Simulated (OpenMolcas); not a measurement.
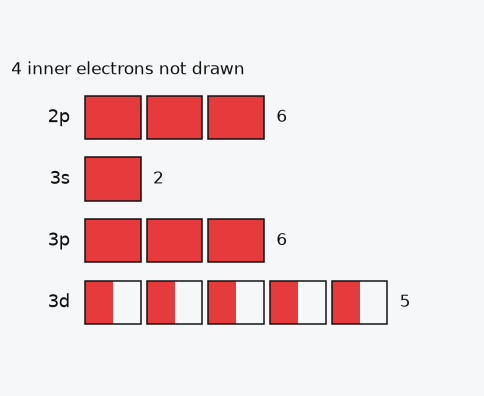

Fig. 1: The outer shells of the leading configuration of the lowest level: a box for each of the 2l + 1 orbitals, shaded by the share of the shell that is filled, with the electron count at the right.

**Run report: Mn²⁺, multiconfigurational calculation**

System: Mn²⁺, among 6 point charges of −1 e at 1.72 Å, octahedron (Oh), whose field is part of the energies.
Method: state-averaged SS-CASPT2, IPEA shift 0.25, imaginary shift 0.1 hartree, closed shells 3s 3p correlated, active space 5 electrons in the shell 3d, basis ANO-RCC-VDZP, DKH2 scalar Hamiltonian, spin-orbit coupling by RASSI with atomic mean-field integrals (OpenMolcas).

## The input
```
&GATEWAY
Coord
1

Mn 0.0 0.0 0.0
Basis=ANO-RCC-VDZP
Group=XYZ
NoMove
AngMom=0.0 0.0 0.0
AMFI
XField
3 Angstrom 0
1.720000 0.000000 0.000000 -1.000000
0.000000 1.720000 0.000000 -1.000000
0.000000 0.000000 1.720000 -1.000000
&SEWARD
&RASSCF
FileOrb=start.orb
Symmetry=1
Spin=6
nActEl=5 0 0
Inactive=3 6
Ras2=5 0
CIRoot=1 1 1
SDav=1
CIMx=300
Iter=120 100
PrWF=0.3
OrbListing=Nothing
MaxOrb=0
>>> COPY $Project.JobIph JOB001
&RASSCF
FileOrb=start.orb
Symmetry=1
Spin=4
nActEl=5 0 0
Inactive=3 6
Ras2=5 0
CIRoot=24 24 1
SDav=24
CIMx=300
Iter=120 100
PrWF=0.3
OrbListing=Nothing
MaxOrb=0
>>> COPY $Project.JobIph JOB002
&RASSCF
FileOrb=start.orb
Symmetry=1
Spin=2
nActEl=5 0 0
Inactive=3 6
Ras2=5 0
CIRoot=75 75 1
SDav=75
CIMx=300
Iter=120 100
PrWF=0.3
OrbListing=Nothing
MaxOrb=0
>>> COPY $Project.JobIph JOB003
&RASSI
NrOfJobIphs=3 1 24 75
1
1 2 3 4 5 6 7 8 9 10 11 12 13 14 15 16 17 18 19 20 21 22 23 24
1 2 3 4 5 6 7 8 9 10 11 12 13 14 15 16 17 18 19 20 21 22 23 24 25 26 27
28 29 30 31 32 33 34 35 36 37 38 39 40 41 42 43 44 45 46 47 48 49 50 51
52 53 54 55 56 57 58 59 60 61 62 63 64 65 66 67 68 69 70 71 72 73 74 75
IphNames
JOB001
JOB002
JOB003
EJob
SpinOrbit
DIPRint=1.0
SOCoupling=1000.0
Subsets=2
Property=9
'ANGMOM' 1 'ANGMOM' 2 'ANGMOM' 3 'MLTPL  1' 1 'MLTPL  1' 2 'MLTPL  1' 3
'AMFI' 1 'AMFI' 2 'AMFI' 3
SOProperty=3
'ANGMOM' 1 'ANGMOM' 2 'ANGMOM' 3
>>> COPY JOB001 $Project.JobIph
&CASPT2
Multistate=1 1
Frozen=2 3
IPEA=0.25
Imaginary=0.1
MaxIter=60
WThr=0.0 0.3 0.05
PrWF=0.5
NoMix
>>> COPY JOB002 $Project.JobIph
&CASPT2
Multistate=24 1 2 3 4 5 6 7 8 9 10 11 12 13 14 15 16 17 18 19 20 21 22
23 24
NoMult
Frozen=2 3
IPEA=0.25
Imaginary=0.1
MaxIter=60
WThr=0.0 0.3 0.05
PrWF=0.5
NoMix
>>> COPY JOB003 $Project.JobIph
&CASPT2
Multistate=75 1 2 3 4 5 6 7 8 9 10 11 12 13 14 15 16 17 18 19 20 21 22
23 24 25 26 27 28 29 30 31 32 33 34 35 36 37 38 39 40 41 42 43 44 45 46
47 48 49 50 51 52 53 54 55 56 57 58 59 60 61 62 63 64 65 66 67 68 69 70
71 72 73 74 75
NoMult
Frozen=2 3
IPEA=0.25
Imaginary=0.1
MaxIter=60
WThr=0.0 0.3 0.05
PrWF=0.5
NoMix
```

The file start.orb holds starting orbitals from an earlier step. A driver script formed the levels outside the program, from RASSI's spin-orbit matrix and the CASPT2 energies (for multi-state variants, the effective Hamiltonian), averaged over the components of each term or state. The log and the time are those of the CASPT2 step.

Run as:
```bash
OMP_NUM_THREADS=1 MOLCAS_MEM=1689 MOLCAS_PROJECT=a pymolcas a.inp > a.log  # once for each step of the input, in one work folder
```

## Output (extracts)
```
--- CASPT2 ---
Orbital specifications:
      -----------------------

      Symmetry species                           1   2
                                                ag  au
      Frozen orbitals                            2   3
      Inactive orbitals                          1   3
      Active orbitals                            5   0
      Secondary orbitals                         7  13
      Deleted orbitals                           0   0
      Number of basis functions                 15  19
Type of calculation                        SS-CASPT2
      Fock operator                              state-specific
      IPEA shift                                 0.25
      Real shift                                 0.00
      Imaginary shift                            0.10
      The input orbitals will be transformed to quasi-canonical
Reference energy:       -1160.3059900284
      E2 (Non-variational):      -0.3101324250
      Shift correction:          -0.0001429198
      E2 (Variational):          -0.3102753448
      Total energy:           -1160.6162653732
      Residual norm:              0.0000002242
      Reference weight:           0.94569
      Contributions to the CASPT2 correlation energy
      Active & Virtual Only:         -0.0693326629
      One Inactive Excited:          -0.1520047850
      Two Inactive Excited:          -0.0887949771
::    CASPT2 Root  1     Total energy:  -1160.61626537
--- CASPT2 ---
Orbital specifications:
      -----------------------

      Symmetry species                           1   2
                                                ag  au
      Frozen orbitals                            2   3
      Inactive orbitals                          1   3
      Active orbitals                            5   0
      Secondary orbitals                         7  13
      Deleted orbitals                           0   0
      Number of basis functions                 15  19
Type of calculation                        SS-CASPT2
      Fock operator                              state-specific
      IPEA shift                                 0.25
      Real shift                                 0.00
      Imaginary shift                            0.10
      The input orbitals will be transformed to quasi-canonical
Reference energy:       -1160.1785504293
      E2 (Non-variational):      -0.3248710751
      Shift correction:          -0.0001606797
      E2 (Variational):          -0.3250317548
      Total energy:           -1160.5035821841
      Residual norm:              0.0000003514
      Reference weight:           0.94252
      Contributions to the CASPT2 correlation energy
      Active & Virtual Only:         -0.0777873536
      One Inactive Excited:          -0.1544519483
      Two Inactive Excited:          -0.0926317733
Reference energy:       -1160.1785504293
      E2 (Non-variational):      -0.3252358793
      Shift correction:          -0.0001620685
      E2 (Variational):          -0.3253979479
      Total energy:           -1160.5039483771
      Residual norm:              0.0000003360
      Reference weight:           0.94233
      Contributions to the CASPT2 correlation energy
      Active & Virtual Only:         -0.0779534912
      One Inactive Excited:          -0.1545871694
      Two Inactive Excited:          -0.0926952187
::    CASPT2 Root  1     Total energy:  -1160.50358218
::    CASPT2 Root  2     Total energy:  -1160.50394838
::    CASPT2 Root  3     Total energy:  -1160.50280585
::    CASPT2 Root  4     Total energy:  -1160.49264397
::    CASPT2 Root  5     Total energy:  -1160.49261507
::    CASPT2 Root  6     Total energy:  -1160.49264473
::    CASPT2 Root  7     Total energy:  -1160.48698126
::    CASPT2 Root  8     Total energy:  -1160.48694668
::    CASPT2 Root  9     Total energy:  -1160.48485853
::    CASPT2 Root 10     Total energy:  -1160.46846707
::    CASPT2 Root 11     Total energy:  -1160.46846917
::    CASPT2 Root 12     Total energy:  -1160.46837851
::    CASPT2 Root 13     Total energy:  -1160.45921178
::    CASPT2 Root 14     Total energy:  -1160.45921907
::    CASPT2 Root 15     Total energy:  -1160.44906987
::    CASPT2 Root 16     Total energy:  -1160.44834784
::    CASPT2 Root 17     Total energy:  -1160.44900305
::    CASPT2 Root 18     Total energy:  -1160.40546703
::    CASPT2 Root 19     Total energy:  -1160.40549076
::    CASPT2 Root 20     Total energy:  -1160.40543158
::    CASPT2 Root 21     Total energy:  -1160.39767710
::    CASPT2 Root 22     Total energy:  -1160.38660225
::    CASPT2 Root 23     Total energy:  -1160.38673655
::    CASPT2 Root 24     Total energy:  -1160.38673611
--- CASPT2 ---
Orbital specifications:
      -----------------------

      Symmetry species                           1   2
                                                ag  au
      Frozen orbitals                            2   3
      Inactive orbitals                          1   3
      Active orbitals                            5   0
      Secondary orbitals                         7  13
      Deleted orbitals                           0   0
      Number of basis functions                 15  19
Type of calculation                        SS-CASPT2
      Fock operator                              state-specific
      IPEA shift                                 0.25
      Real shift                                 0.00
      Imaginary shift                            0.10
      The input orbitals will be transformed to quasi-canonical
Reference energy:       -1160.1261715472
      E2 (Non-variational):      -0.3265327873
      Shift correction:          -0.0001551310
      E2 (Variational):          -0.3266879184
      Total energy:           -1160.4528594655
      Residual norm:              0.0000001835
      Reference weight:           0.94316
      Contributions to the CASPT2 correlation energy
      Active & Virtual Only:         -0.0782945152
      One Inactive Excited:          -0.1580768004
      Two Inactive Excited:          -0.0901614717
Reference energy:       -1160.1261715472
      E2 (Non-variational):      -0.3261381477
      Shift correction:          -0.0001537216
      E2 (Variational):          -0.3262918693
      Total energy:           -1160.4524634165
      Residual norm:              0.0000001818
      Reference weight:           0.94340
      Contributions to the CASPT2 correlation energy
      Active & Virtual Only:         -0.0780395225
      One Inactive Excited:          -0.1580000335
      Two Inactive Excited:          -0.0900985917
::    CASPT2 Root  1     Total energy:  -1160.45285947
::    CASPT2 Root  2     Total energy:  -1160.45246342
::    CASPT2 Root  3     Total energy:  -1160.45266207
::    CASPT2 Root  4     Total energy:  -1160.44572510
::    CASPT2 Root  5     Total energy:  -1160.43901141
::    CASPT2 Root  6     Total energy:  -1160.43906738
::    CASPT2 Root  7     Total energy:  -1160.43908339
::    CASPT2 Root  8     Total energy:  -1160.43934307
::    CASPT2 Root  9     Total energy:  -1160.43928084
::    CASPT2 Root 10     Total energy:  -1160.43923946
::    CASPT2 Root 11     Total energy:  -1160.43383471
::    CASPT2 Root 12     Total energy:  -1160.43385852
::    CASPT2 Root 13     Total energy:  -1160.42569180
::    CASPT2 Root 14     Total energy:  -1160.42479450
::    CASPT2 Root 15     Total energy:  -1160.42488677
::    CASPT2 Root 16     Total energy:  -1160.42472952
::    CASPT2 Root 17     Total energy:  -1160.42575046
::    CASPT2 Root 18     Total energy:  -1160.42575227
::    CASPT2 Root 19     Total energy:  -1160.41739299
::    CASPT2 Root 20     Total energy:  -1160.41736684
::    CASPT2 Root 21     Total energy:  -1160.41720559
::    CASPT2 Root 22     Total energy:  -1160.40396573
::    CASPT2 Root 23     Total energy:  -1160.40396394
::    CASPT2 Root 24     Total energy:  -1160.40299516
::    CASPT2 Root 25     Total energy:  -1160.39262592
::    CASPT2 Root 26     Total energy:  -1160.39492047
::    CASPT2 Root 27     Total energy:  -1160.39450847
::    CASPT2 Root 28     Total energy:  -1160.39451182
::    CASPT2 Root 29     Total energy:  -1160.39082980
::    CASPT2 Root 30     Total energy:  -1160.39062233
```

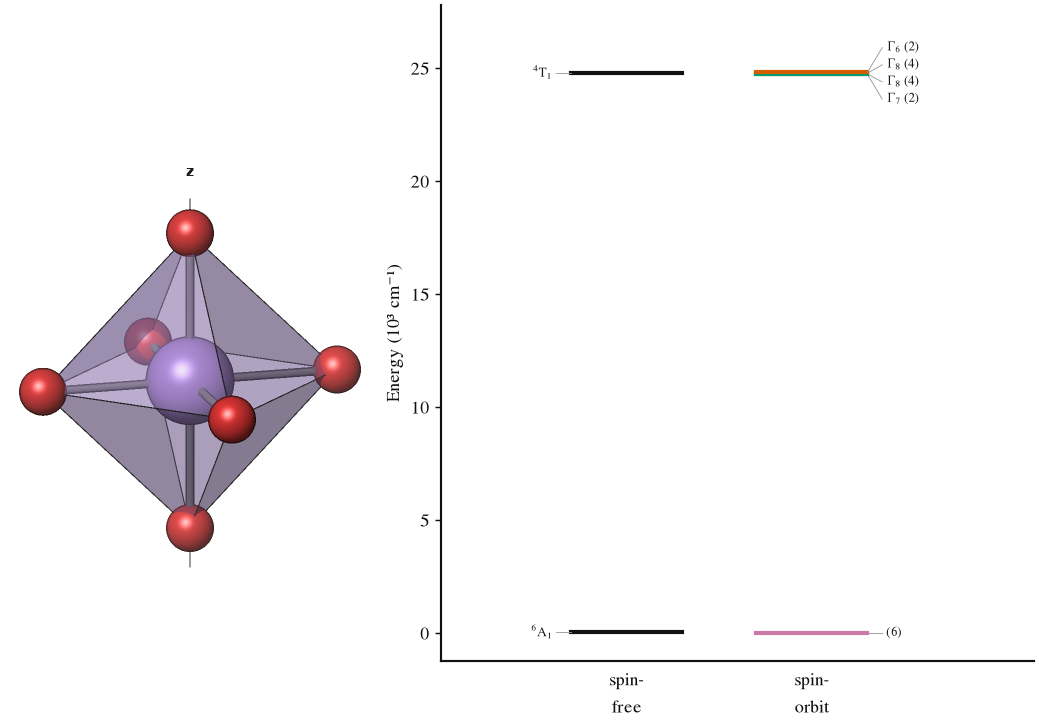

Fig. 2: Mn²⁺ (3d⁵) among 6 point charges of −1 e at 1.72 Å, arranged as: octahedron (Oh), with its levels. Labels give the representation in O, Td, D4 or D3 as the site allows (double group for half-integer spin) where it could be assigned and, in brackets, the degeneracy; spin-free states, where drawn, share the zero of the spin-orbit levels. The ground level is 6-fold degenerate, 100 % from states of spin multiplicity 6. The next level lies at 24,700 cm⁻¹ (Γ₇). The lowest spin-free state is ⁶A₁, from the free-ion S term.

## Summary

- outcome: converged; degenerate states are split by up to 251 cm⁻¹
- energy of the lowest spin-free term: −1160.61627 hartree
- energy of the lowest spin-orbit level: −1160.61634 hartree
- CASPT2 correlation energy: −0.3103 hartree
- largest spread among components of a term: 250.8 cm⁻¹
- lowest reference weight: 0.931
- hardware: 1 CPU thread, shared host
- wall time: 6.8 s

## Notes

The components of ⁴T1, which symmetry makes degenerate, are split by 251 cm⁻¹ in CASPT2, and those of 11 more by over 50 cm⁻¹. This is an artefact; the levels of such states rest on averages and are uncertain by about as much. Limits: point charges lack covalency, field too small at true ligand charges; small active space favours high spin, ground spin may be wrong.
